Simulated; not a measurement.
# TaC (Fm-3m): thermal expansion from first principles, part 2 of 2

Aim: the lattice, expansion, heat capacity and bulk modulus of TaC as it warms.

DFT PBE+D3(BJ), scalar-relativistic, plane waves, PAW.

So far. Step 2 (Probe on a coarse mesh): The start is under -0.29 GPa at this level and looks like a metal on this mesh. Step 4 (Tight relaxation): The residual pressure is -1.3e-4 GPa, small enough for phonons. The relaxed cell has a = 4.444 Å (conventional setting).

The database entry behind the starting cell differs from later determinations by our own check (0.1 to 0.3 % short, probably kX units), so it need not match the best structure at ambient conditions.

## Step 5: Phonons on strained cells

The study relaxes the crystal at several strains, solves the phonons on some of them and minimises the free energy at each temperature (static energy, vibrations, the electrons in a metal, and PV under a set pressure); the q-mesh sets how far the force constants reach.

input.yaml

```yaml
crystal:
  lattice:
    - [0.0, 2.2221613329, 2.2221613329]
    - [2.2221613329, 0.0, 2.2221613329]
    - [2.2221613329, 2.2221613329, 0.0]
  atoms:
    - { symbol: Ta, position: [0.0, 0.0, 0.0] }
    - { symbol: C, position: [0.5, 0.5, 0.5] }
kpoints:
  mp_grid: { grid: [16, 16, 16] }
hamiltonian:
  xc: pbe
  dispersion: d3bj
scf:
  occupations: { method: methfessel_paxton, width: 0.2 }
output:
  eigenvalues: true
phonons:
  method: dfpt
  qmesh: [4, 4, 4]
  temperatures: { t_max: 1200.0, t_step: 50 }
  thermal_expansion: {}
```

Started as:

```console
$ dft run input.yaml --threads 4 --pin off --max-ram 8192MiB --backend cpu --events-out ev --progress --plain --runs-dir out
```

Numbers of over 12 decimals in the logs are rounded to 6 here.

What it wrote:

```text
[...]
Crystal: 2 atoms, lattice volume = 21.946 Å³
Basis set: ecut = 487.2 eV, 531 PW (Γ), exchange–correlation on 48×48×48 points (8 copies of the dense FFT grid, shifted against one another)
Bands: 13, of which v1, the nominal top of the filled ones, is band 9 counted from 1 (8 counted from 0)
Symmetry: 48 space group operations
[...]
k-points: 145 of 4096
[...]
SCF iter   1: F=—  HF=-10185.309345 eV  |F-HF|=—  |Δ(HF+E_count)|=         —  Δρ=2.07e-3  dr2=6.16e-4  ethr=1.77e-3  ⟨swp⟩=5.3  Hψ=9474  notcnv=0
[...]
SCF iter   8: F=-10185.309458 eV  HF=-10185.309458 eV  |F-HF|=1.82e-12  |Δ(HF+E_count)|=  1.64e-11  S|Δr|=    0.00e0  Δρ=7.30e-8  dr2=4.25e-13  ethr=1.00e-12  ⟨swp⟩=6.0  Hψ=7401  notcnv=0
SCF 1 converged in 8 iterations: F = -10185.309458 eV  dr2 = 4.25e-13
[...]
relax step   1: F+E_penalty+E_count = -10185.30945790 eV  Δ(F+E_penalty+E_count) = +0.000e0 eV  max|allowed force component| = 2.077e-29 eV/Å  Δτ_max = 0.0000 Å  (8 SCF iters, accepted)
SCF converged after 8 iterations
[...]
Free energy (F): -10185.309458 eV
[...]
Internal energy: -10185.312527 eV  (E = F + TS)
E sigma→0 (E₀):  -10185.310225 eV
Entropy (-TS):   0.003069 eV (1.535 meV/atom)
Fermi energy:    20.161071 eV
[...]
--- Stress (GPa, compression-positive) ---
       -0.038709      -0.000000      -0.000000
        0.000000      -0.038709       0.000000
        0.000000       0.000000      -0.038709
  P = ⅓ Tr σ = -0.0387 GPa (-0.387 kbar)
--- Band table (eV; the first three rows and the last of 145) ---
  k-point 0: bands = [... 5 lower, 18.8384, 18.8384, 18.8384, 19.6843, 19.6843, 19.6843, 20.8551, 20.8551]
  k-point 1: bands = [... 5 lower, 18.2300, 18.5763, 18.5763, 19.3321, 19.3321, 20.0569, 21.6899, 21.6899]
  k-point 2: bands = [... 5 lower, 17.1919, 17.6991, 17.6991, 19.5098, 19.5098, 20.4810, 23.0405, 23.0405]
  k-point 144: bands = [... 5 lower, 14.8580, 15.1610, 15.1610, 21.8077, 21.8077, 24.3498, 25.2275, 26.6515]
── thermal expansion: 3 new cells, 3 in all ──
thermal expansion: variable-cell relaxation of cell 1
thermal expansion: relaxation of cell 1
thermal expansion: relaxation of cell 2
thermal expansion: relaxation of cell 3
── thermal expansion: 2 new cells, 5 in all ──
thermal expansion: relaxation of cell 4
thermal expansion: lower-state search of cell 4
thermal expansion: electrons of cell 4
thermal expansion: phonons of cell 4
thermal expansion, phonons of cell 4: automatic band count: the SCF goes on with 17 bands, as 13 were too few: they end inside the smearing window of the response
thermal expansion: relaxation of cell 5
thermal expansion: electrons of cell 1
thermal expansion: electrons of cell 2
thermal expansion: electrons of cell 3
thermal expansion: electrons of cell 5
thermal expansion: phonons of cell 5
[...]
── thermal expansion: 5 new cells, 10 in all ──
thermal expansion: relaxation of cell 6
thermal expansion: relaxation of cell 7
thermal expansion: relaxation of cell 8
thermal expansion: relaxation of cell 9
thermal expansion: relaxation of cell 10
thermal expansion: electrons of cell 6
thermal expansion: electrons of cell 7
thermal expansion: electrons of cell 8
thermal expansion: electrons of cell 9
thermal expansion: electrons of cell 10
thermal expansion: phonons of cell 6
[...]
thermal expansion: phonons of cell 7
[...]
--- Relaxed structure (1 steps of the walk, 1 accepted, 0 SCFs on fresh bases) ---
  F+E_penalty+E_count = -10185.30945790 eV   max|allowed force component| = 2.077e-29 eV/Å
  atoms:
    - { symbol: Ta, position: [0.0, 0.0, 0.0] }
    - { symbol: C, position: [0.500000, 0.500000, 0.500000] }
--- Thermal expansion: 10 cells in 3 rounds, 0 GPa ---
  no lower state was reached at cell 4; its state was not examined: fill_not_monotonic
  without vibrations: a 3.14249, b 3.14249, c 3.14249 Å, V 21.9436 Å³, B 339.87 GPa
  at 0 K: a 3.14786, b 3.14786, c 3.14786 Å, V 22.0562 Å³, B 334.27 GPa
  zero-point expansion: a +0.171, b +0.171, c +0.171, V +0.513 %
      T/K        a/Å        b/Å        c/Å       V/Å³ | expansion of a, b, c, V (1e-6/K)   | that of V in the mean from 25 °C | C_P, C_V (J/mol K of the cell) | B_T, B_S (GPa)
     0.00    3.14786    3.14786    3.14786    22.0562 |    0.00    0.00    0.00    0.00 |    9.86 |     0.000     0.000 |   334.27   334.27
   150.00    3.14878    3.14878    3.14878    22.0756 |    3.70    3.70    3.70   11.10 |   13.90 |    24.066    23.985 |   331.83   332.96
   298.15    3.15095    3.15095    3.15095    22.1212 |    5.43    5.43    5.43   16.28 |       - |    37.236    36.892 |   327.06   330.11
   400.00    3.15281    3.15281    3.15281    22.1605 |    6.12    6.12    6.12   18.37 |   17.42 |    42.388    41.805 |   323.25   327.75
   550.00    3.15587    3.15587    3.15587    22.2250 |    6.76    6.76    6.76   20.27 |   18.64 |    46.637    45.678 |   317.26   323.93
   700.00    3.15918    3.15918    3.15918    22.2950 |    7.19    7.19    7.19   21.56 |   19.55 |    49.075    47.717 |   310.97   319.82
   850.00    3.16267    3.16267    3.16267    22.3690 |    7.53    7.53    7.53   22.60 |   20.30 |    50.732    48.951 |   304.42   315.49
  1000.00    3.16632    3.16632    3.16632    22.4465 |    7.85    7.85    7.85   23.56 |   20.96 |    52.026    49.793 |   297.63   310.98
  1150.00    3.17013    3.17013    3.17013    22.5276 |    8.17    8.17    8.17   24.51 |   21.57 |    53.145    50.422 |   290.60   306.29
  1200.00    3.17143    3.17143    3.17143    22.5554 |    8.28    8.28    8.28   24.83 |   21.76 |    53.498    50.602 |   288.20   304.69
  the static fit leaves 0.001 meV an atom of the energies and, of the stresses, 0.000 GPa of each cell's largest along a strain (root mean squares over the cells), whose Pulay part it has at -0.011 GPa
  vibrations' free energy: its fit passes through its cells
  the electrons' free energy at temperature is in it; its fit leaves 0.0001 meV an atom at the most
  free energies summed between the sampled wave vectors
  estimated error of the fitted expansion in any direction: up to 0.016e-6/K, at 1200 K, with few degrees of freedom (an estimate, not a bound: it was exceeded on models of known expansion)
  the energies and the vibrations are of d3bj (s6 = 1.0, s8 = 0.7875, a1 = 0.4289, a2_bohr = 4.4407) at the weights and the pressure of the crystal at rest
  by sums over the sampled wave vectors an expansion of the volume parts by up to 0.24e-6/K
  by a static energy of one degree less an expansion of the volume parts by up to 0.01e-6/K
```

Run time: 25 min. Hardware: 4 threads of Arm Neoverse V1, shared host; peak memory 3.5 GiB.

Numbers from this step:

```yaml
pressure: -0.03871 GPa
volume_expansion_coefficient_at_298_k: 16.28 1e-6/K
c_p_at_298_k: 18.62 J/mol-atom/K
entropy_at_298_k: 20.73 J/mol-atom/K
isothermal_bulk_modulus_at_298_k: 327.1 GPa
grueneisen_parameter_at_298_k: 1.923
volume_at_298_k: 11.06 Å³/atom
principal_linear_expansion_coefficients_at_298_k: 5.427, 5.427, 5.427 1e-6/K
```

Strained cells of the study; zero-point energy where phonons were solved; the pressures are stresses at a fixed cutoff and can carry an offset from the finite basis. Expansion cells, by row:

```
cell  |a| (Å)  |b| (Å)  |c| (Å)  V (Å³/atom)  E - E_lowest (meV/atom)  pressure, compression positive (GPa)  gap (eV)  zero-point energy (meV/atom)
   1    3.143    3.143    3.143        10.97                        0                                 -0.05         -                             -
   2    3.168    3.168    3.168        11.24                    6.596                                -7.771         -                             -
   3    3.118    3.118    3.118        10.71                    6.702                                 8.488         -                             -
   4    3.143    3.143    3.143        10.97                        0                                -0.082         -                         71.47
   5    3.158    3.158    3.158        11.14                    2.649                                -5.005         -                         69.69
   6    3.168    3.168    3.168        11.24                    6.828                                -7.901         -                         68.59
   7    3.181    3.181    3.181        11.38                    15.14                                -11.51         -                         67.16
   8    3.112    3.112    3.112        10.65                     10.5                                 10.74         -                             -
   9    3.127    3.127    3.127        10.81                     2.56                                 5.161         -                             -
  10      3.2      3.2      3.2        11.59                    33.48                                -16.58         -                             -
```

Quasi-harmonic; a, b, c are the run's own cell vectors. Expansion, by row:

```
T (K)  a (Å)  b (Å)  c (Å)  alpha (deg)  beta (deg)  gamma (deg)  cell volume (Å³/cell)  alpha_a (1e-6/K)  alpha_b (1e-6/K)  alpha_c (1e-6/K)  alpha_V (1e-6/K)  C_P (J/mol-atom/K)  C_V (J/mol-atom/K)  S (J/mol-atom/K)  B_T (GPa)  B_S (GPa)  Grueneisen  extrapolation  fit error (1e-6/K)
    0  3.148  3.148  3.148           60          60           60                  22.06                 0                 0                 0                 0                   0                   0                 0      334.3      334.3           -              0                   0
   50  3.148  3.148  3.148           60          60           60                  22.06              1.28              1.28              1.28              3.83               3.927               3.925             1.396        334      334.2       2.164              0                   0
  100  3.148  3.148  3.148           60          60           60                  22.06              2.89              2.89              2.89              8.67               9.169               9.152             5.991      333.1      333.7       2.095              0                   0
  150  3.149  3.149  3.149           60          60           60                  22.08               3.7               3.7               3.7              11.1               12.03               11.99             10.27      331.8        333       2.042              0                   0
  200  3.149  3.149  3.149           60          60           60                  22.09              4.38              4.38              4.38             13.15               14.61               14.54             14.09      330.4      332.1       1.988              0                   0
  250   3.15   3.15   3.15           60          60           60                   22.1              4.97              4.97              4.97              14.9               16.86               16.74              17.6      328.7      331.1       1.948              0                   0
298.1  3.151  3.151  3.151           60          60           60                  22.12              5.43              5.43              5.43             16.28               18.62               18.45             20.73      327.1      330.1       1.923              0                0.01
  300  3.151  3.151  3.151           60          60           60                  22.12              5.44              5.44              5.44             16.33               18.68                18.5             20.84        327      330.1       1.922              0                0.01
  350  3.152  3.152  3.152           60          60           60                  22.14              5.82              5.82              5.82             17.46               20.09               19.86             23.83      325.1      328.9       1.906              0                0.01
  400  3.153  3.153  3.153           60          60           60                  22.16              6.12              6.12              6.12             18.37               21.19                20.9             26.59      323.2      327.8       1.896              0                0.01
  450  3.154  3.154  3.154           60          60           60                  22.18              6.37              6.37              6.37             19.11               22.06               21.71             29.14      321.3      326.5        1.89              0                0.01
  500  3.155  3.155  3.155           60          60           60                   22.2              6.58              6.58              6.58             19.74               22.75               22.34              31.5      319.3      325.2       1.886              0                0.01
  550  3.156  3.156  3.156           60          60           60                  22.23              6.76              6.76              6.76             20.27               23.32               22.84              33.7      317.3      323.9       1.884              0                0.01
  600  3.157  3.157  3.157           60          60           60                  22.25              6.91              6.91              6.91             20.74               23.79               23.25             35.75      315.2      322.6       1.884              0                0.01
  650  3.158  3.158  3.158           60          60           60                  22.27              7.06              7.06              7.06             21.17               24.19               23.58             37.67      313.1      321.2       1.885              0                0.01
  700  3.159  3.159  3.159           60          60           60                   22.3              7.19              7.19              7.19             21.56               24.54               23.86             39.47        311      319.8       1.886              0                0.01
  750   3.16   3.16   3.16           60          60           60                  22.32              7.31              7.31              7.31             21.92               24.84               24.09             41.18      308.8      318.4       1.888              0                0.01
  800  3.161  3.161  3.161           60          60           60                  22.34              7.42              7.42              7.42             22.27               25.12                24.3             42.79      306.6        317       1.891              0                0.01
  850  3.163  3.163  3.163           60          60           60                  22.37              7.53              7.53              7.53              22.6               25.37               24.48             44.32      304.4      315.5       1.893              0                0.01
  900  3.164  3.164  3.164           60          60           60                  22.39              7.64              7.64              7.64             22.93                25.6               24.63             45.77      302.2        314       1.897              0                0.01
  950  3.165  3.165  3.165           60          60           60                  22.42              7.75              7.75              7.75             23.24               25.81               24.77             47.16      299.9      312.5         1.9              0                0.01
 1000  3.166  3.166  3.166           60          60           60                  22.45              7.85              7.85              7.85             23.56               26.01                24.9             48.49      297.6        311       1.904              0                0.01
 1050  3.168  3.168  3.168           60          60           60                  22.47              7.96              7.96              7.96             23.88               26.21               25.01             49.77      295.3      309.4       1.908              0                0.01
 1100  3.169  3.169  3.169           60          60           60                   22.5              8.06              8.06              8.06             24.19               26.39               25.11             50.99        293      307.9       1.912              0                0.01
 1150   3.17   3.17   3.17           60          60           60                  22.53              8.17              8.17              8.17             24.51               26.57               25.21             52.17      290.6      306.3       1.916              0                0.01
 1200  3.171  3.171  3.171           60          60           60                  22.56              8.28              8.28              8.28             24.83               26.75                25.3              53.3      288.2      304.7       1.921              0                0.02
```

The expansion coefficient by temperature; values in 1e-6/K:

```
temperature (K)  volume  principal 1
              0       0            0
            100    8.67         2.89
            200    13.2         4.38
            298    16.3         5.43
            350    17.5         5.82
            450    19.1         6.37
            550    20.3         6.76
            600    20.7         6.91
            700    21.6         7.19
            800    22.3         7.42
            900    22.9         7.64
           1000    23.6         7.85
           1100    24.2         8.06
           1200    24.8         8.28
```

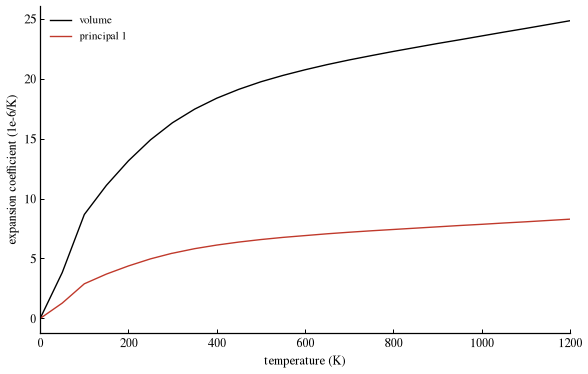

Expansion coefficient, plotted against temperature.

At 298 K the volume expansion is 16.3 × 10⁻⁶/K and B_T is 327 GPa. The program raised the cutoff to 487.2 eV by itself: with no cutoff typed, the study takes about 1.16 times the default for its relaxations and scales it with the volume for the phonons.

## Step 6: What came out

| Item | Value |
| --- | --- |
| settings of these figures | PBE+D3(BJ), 487.2 eV, k 16×16×16, q 4×4×4 |
| volume expansion coefficient at 298 K | 16.28 1e-6/K |
| C_P at 298 K | 18.62 J/mol-atom/K |
| entropy at 298 K | 20.73 J/mol-atom/K |
| isothermal bulk modulus at 298 K | 327.1 GPa |
| Grüneisen parameter at 298 K | 1.923 |
| volume at 298 K | 11.06 Å³/atom |
| principal linear expansion coefficients at 298 K | 5.427, 5.427, 5.427 1e-6/K |

**Reading.** Near room temperature TaC expands by 16.3 × 10⁻⁶/K in volume by PBE+D3(BJ), with C_P = 18.6 J/(mol K) per mole of atoms and B_T = 327 GPa. C_P at room temperature is 75 % of the classical 3R an atom, so the stiffest modes are still partly frozen out. In this metal the study includes the electrons' free energy, which adds a term that grows with temperature, so the heat capacities need not level off at 3R. The dispersion term is taken with its C6 weights frozen at the crystal at rest, in the force constants and, in the expansion study, in the energies too.

[Logs are printed without paths, hosts, clocks, repeated set-up lines and the standing remarks that a program may print on its own settings, such as how far it seeks lower states.]

[Hosts, paths, dates, database ids (printed as entryN), source tags and the programs' standing remarks are cut or masked in the printed files.]

[A step with changed settings may run another functional than the one named; its input shows which.]
